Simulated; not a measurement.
# Which axis? Three views of OsO₂

OsO₂ in the tetragonal space group P4₂/mnm, a = 4.420 Å and c = 3.162 Å. Cell and atoms were relaxed with LDA.

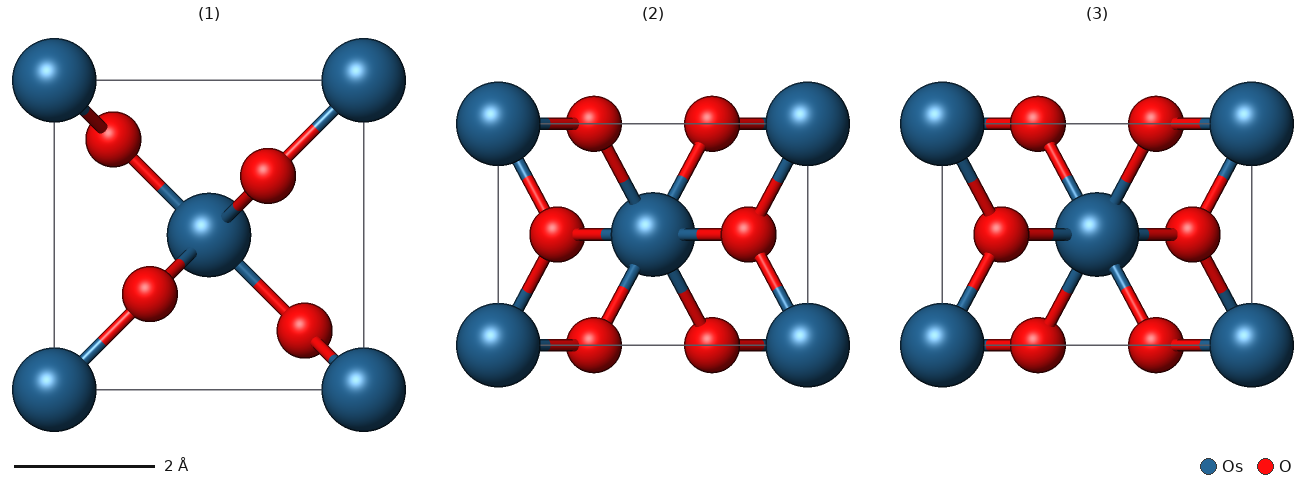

**Which panel looks down c?** Panel (1). Down c the outline of a tetragonal cell is a square, 4.42 Å on a side. The other two show rectangles of 4.42 by 3.16 Å.

Atoms that lie behind one another merge in such a view: the 15 balls drawn show at 11 places down a, 11 places down b and 9 places down c.

The run (cell relaxation, LDA, OsO2, 6 atoms, k-mesh 8×8×10, cutoff 420 eV) took 18 s on 4 threads of Arm Neoverse V1, shared host.
